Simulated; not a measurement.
Run report: Ti₁₆BO₃₁ (charge −1), single-point calculation (part 1 of 3)

System: Ti₁₆BO₃₁ (defect cell, 48 atoms in the cell, total charge −1).
Method: DFT PBE, scalar-relativistic, plane waves, PAW, spin-polarised.

The structure derives from a Materials Project entry.

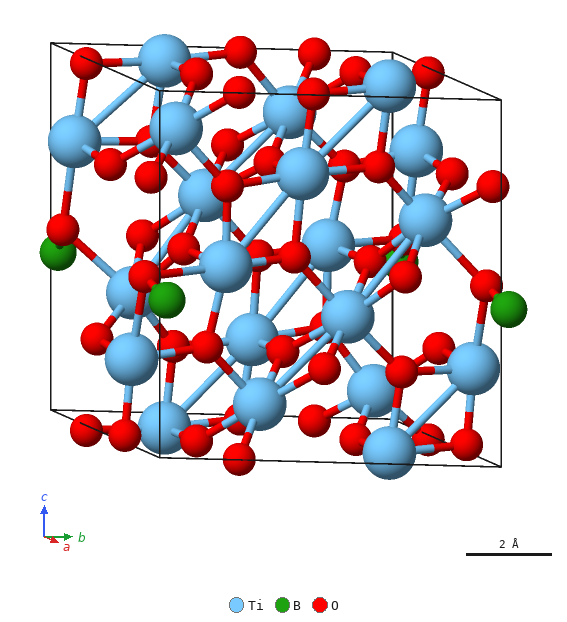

Figure 1. The structure (ball-and-stick view of the cell of the calculation, seen slightly off an axis). An atom can appear more than once, as a periodic image.

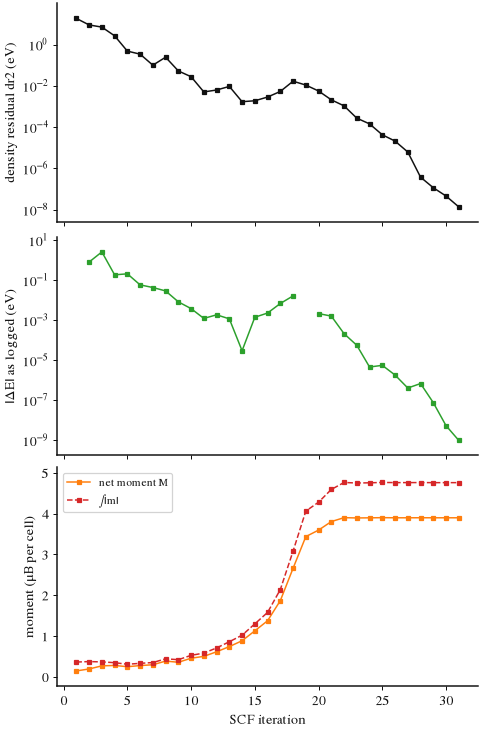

Figure 2. Convergence of the self-consistent field: density residual dr2, size of the energy change and magnetic moment against the SCF iteration. The residual falls unevenly and jumps up by a factor of two or more 2 times on the way down. The net moment goes from 0.1 to 3.9 μB per cell.

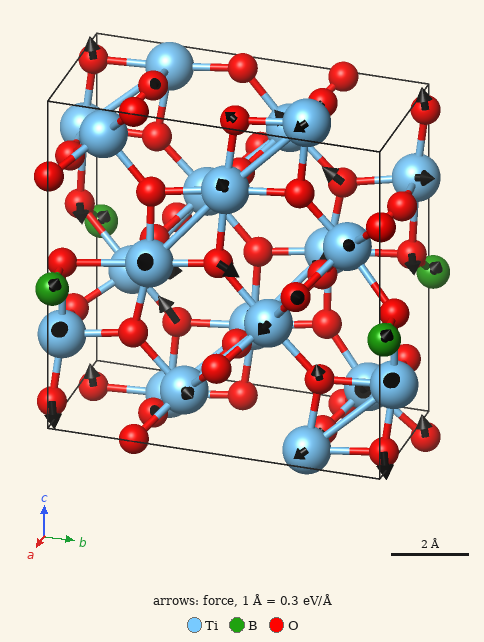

Figure 3. Forces on the atoms as black arrows (ball-and-stick view of the cell of the calculation, seen slightly off an axis); the smallest are left out. The largest act on Ti3 (0.47 eV/Å); Ti5 (0.29 eV/Å); Ti16 (0.27 eV/Å); O33 (0.26 eV/Å), among others. Atoms are counted from 1 in the order of the input and aren't labelled in the picture. The geometry is not a stationary point of this energy.

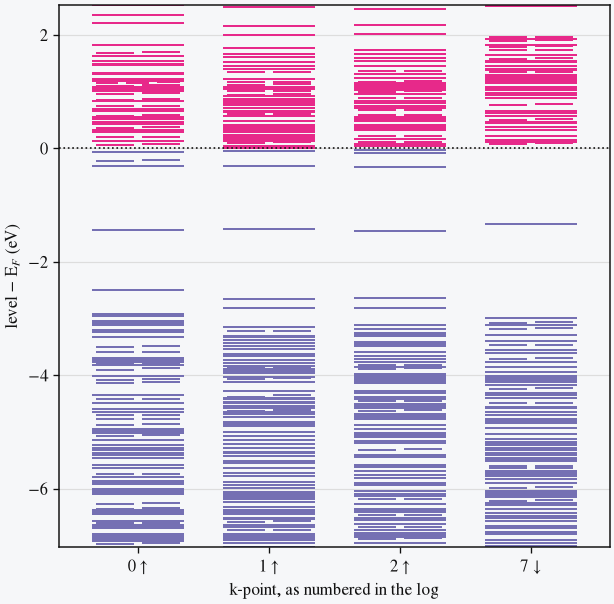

Figure 4. Kohn–Sham levels near the Fermi level (dotted) at the few k-points that the log prints; levels within 0.02 eV of each other stand side by side. The system is metallic on the full mesh.

The input that produced these results follows, with the program's output.

Input file
```yaml
crystal:
  lattice:
    - [0.0, 0.0, 6.574804]
    - [5.94632, -6.574738, 0.0]
    - [5.94632, 6.574738, 0.0]
  atoms:
    - { symbol: Ti, position: [0.7551623906, 0.6288039251, 0.3682524976] }
    - { symbol: Ti, position: [0.2495236948, 0.6194287358, 0.8594279829] }
    - { symbol: Ti, position: [0.2837486012, 0.1500273495, 0.3600138203], spin: 0.5 }
    - { symbol: Ti, position: [0.7435665165, 0.1300825372, 0.8671996747] }
    - { symbol: Ti, position: [0.2734493757, 0.8580407284, 0.1094473382], spin: 0.5 }
    - { symbol: Ti, position: [0.7330772485, 0.8630718732, 0.6342372554] }
    - { symbol: Ti, position: [0.746921809, 0.3737420772, 0.1225295398] }
    - { symbol: Ti, position: [0.2530446308, 0.370567099, 0.6268547772] }
    - { symbol: Ti, position: [0.7315196588, 0.003430697, 0.2334405648], spin: 0.5 }
    - { symbol: Ti, position: [0.231601642, -0.0037791836, 0.7617027678] }
    - { symbol: Ti, position: [0.2528595882, 0.5086543469, 0.2379109636] }
    - { symbol: Ti, position: [0.7494231267, 0.4979666257, 0.7544140521] }
    - { symbol: Ti, position: [0.2433864054, 0.2555586352, -0.0107835448] }
    - { symbol: Ti, position: [0.7589896704, 0.2706184388, 0.4968833393] }
    - { symbol: Ti, position: [0.7685206068, 0.7462663829, 0.0016552946] }
    - { symbol: Ti, position: [0.2436663636, 0.7344471941, 0.4990871296] }
    - { symbol: B, position: [0.0177190491, 1.0161996147, 0.4319620145], spin: 0.5 }
    - { symbol: O, position: [0.5467460241, 1.0006374232, 0.7399954252] }
    - { symbol: O, position: [0.5519689999, 0.5034959086, 0.2440031764] }
    - { symbol: O, position: [0.0532092206, 0.5004662502, 0.7418859978] }
    - { symbol: O, position: [0.8124086493, 0.0164254689, 0.4698090312] }
    - { symbol: O, position: [0.2452194553, 0.0265429541, 0.9764707575] }
    - { symbol: O, position: [0.2555527628, 0.5245123983, 0.4666191206] }
    - { symbol: O, position: [0.755474344, 0.5283221356, 0.9727654867] }
    - { symbol: O, position: [0.0612366306, 0.7519841586, -0.0030505068] }
    - { symbol: O, position: [0.5478673451, 0.76032926, 0.4950314965] }
    - { symbol: O, position: [0.5510454117, 0.2514197441, -0.0062209493] }
    - { symbol: O, position: [0.0585877429, 0.2499465051, 0.4884402816] }
    - { symbol: O, position: [0.7449702141, 0.2196889357, 0.2740964458] }
    - { symbol: O, position: [0.2436157867, 0.2171868214, 0.7691233738] }
    - { symbol: O, position: [0.2410676624, 0.7285587561, 0.2747265235] }
    - { symbol: O, position: [0.7479516657, 0.7213853653, 0.7781604619] }
    - { symbol: O, position: [0.2499522342, 0.2793730908, 0.2127508343] }
    - { symbol: O, position: [0.757649929, 0.2758423872, 0.7159286093] }
    - { symbol: O, position: [0.7627384397, 0.7841144151, 0.2225263937] }
    - { symbol: O, position: [0.2543054458, 0.7785441135, 0.7173345711] }
    - { symbol: O, position: [0.2476248568, 0.4762193194, 0.018893281] }
    - { symbol: O, position: [0.7442763678, 0.4758000711, 0.5254611658] }
    - { symbol: O, position: [0.7547983257, 0.976412171, 0.0282270888] }
    - { symbol: O, position: [0.1866003688, 0.9762605885, 0.5149089029] }
    - { symbol: O, position: [0.9411999703, 0.7381273109, 0.5034748031] }
    - { symbol: O, position: [0.4563697031, 0.74760793, 0.9977424392] }
    - { symbol: O, position: [0.4604761083, 0.2425440174, 0.504737093] }
    - { symbol: O, position: [0.9432525328, 0.251130557, 0.9946165263] }
    - { symbol: O, position: [0.9442263864, 0.5002060357, 0.2481045009] }
    - { symbol: O, position: [0.4509415194, 0.4977944036, 0.7459636651] }
    - { symbol: O, position: [0.4389055152, -0.0041916043, 0.2501059903] }
    - { symbol: O, position: [0.9391429445, -0.0054101535, 0.7563196239] }
magnetization:
  spin_polarized: true
total_charge: -1
basis:
  ecutwfc: 420
  fft_grid_basis: typed
kpoints:
  mp_grid: { grid: [2, 2, 2] }
hamiltonian:
  xc: pbe
  pseudopotentials: { kind: paw }
scf:
  occupations: { method: gaussian, width: 0.05 }
output:
  forces: true
  stress: false
  eigenvalues: true
  bader: true
  write_density: true
  volumetric_format: npy
  populations: true
```

Launched with:
```bash
dft run input.yaml --threads 4 --pin off --max-ram 10240MiB --backend cpu --events-out ev --progress --plain --runs-dir out
```

The program's output
```
Engine: dft, aarch64-unknown-linux-gnu
Pseudopotentials: kind: paw
Pseudopotential: Ti, paw, valence charge 12, recommended cutoff 420 eV (normal), Ti.paw
Pseudopotential: B, paw, valence charge 3, recommended cutoff 420 eV (normal), B.paw
Pseudopotential: O, paw, valence charge 6, recommended cutoff 420 eV (normal), O.paw
Functional definition: PBE
  parameter kappa = 0.804
  parameter beta = 0.06672455060314922
  exchange = pbe_x(kappa = kappa, mu = beta*pi^2/3)
  correlation = pbe_c(beta = beta)
Crystal: 48 atoms, lattice volume = 514.090 Å³
Basis set: ecut = 420 eV, 10071 PW (Γ), exchange–correlation on 90×120×120 points (8 copies of the dense FFT grid, shifted against one another)
Bands: 240, of which v1, the nominal top of the filled ones, is band 191 counted from 1 (190 counted from 0)
Symmetry: 1 space group operations
Space group: P1 (ITA 1), of the structure as read, at distance tolerance 8.0e-5 Å
Magnetic group: BNS 1.1 (UNI 1), of the structure as read, at distance tolerance 8.0e-5 Å
k-points: 8
Non-local potential: Ti, projectors of the file, l = 0: 3, l = 1: 2, l = 2: 3, l = 3: 1
Non-local potential: B, projectors of the file, l = 0: 2, l = 1: 2, l = 2: 1
Non-local potential: O, projectors of the file, l = 0: 2, l = 1: 2, l = 2: 1
PAW form: soft (Blöchl's): semilocal exchange-correlation on the pseudo side does not see the compensation charge
PAW one-centre angular grid: Ti, 590 points (default); XC on 64 Gauss nodes
PAW one-centre angular grid: B, 110 points (default); XC on 64 Gauss nodes
PAW one-centre angular grid: O, 110 points (default); XC on 64 Gauss nodes
Initial density: superposition of atomic densities (chi_scale 0.1, normalization cell, long waves kept (reshape's long-wave potential 0.18 eV rms))
Starting moments: Σ|m| = 2 μB on 4 of 48 sites
Initial wavefunctions: pseudopotential atomic-orbital guess
Functional: x = pbe(κ = 0.804, μ = 0.2195149727645171), c = pbe(β = 0.06672455060314922)
```

The run behind this (48 atoms in its input) took 8 min on 4 threads of Arm Neoverse N1, with a peak memory of 3.4 GiB. The host was shared with other jobs. The program was a development build.
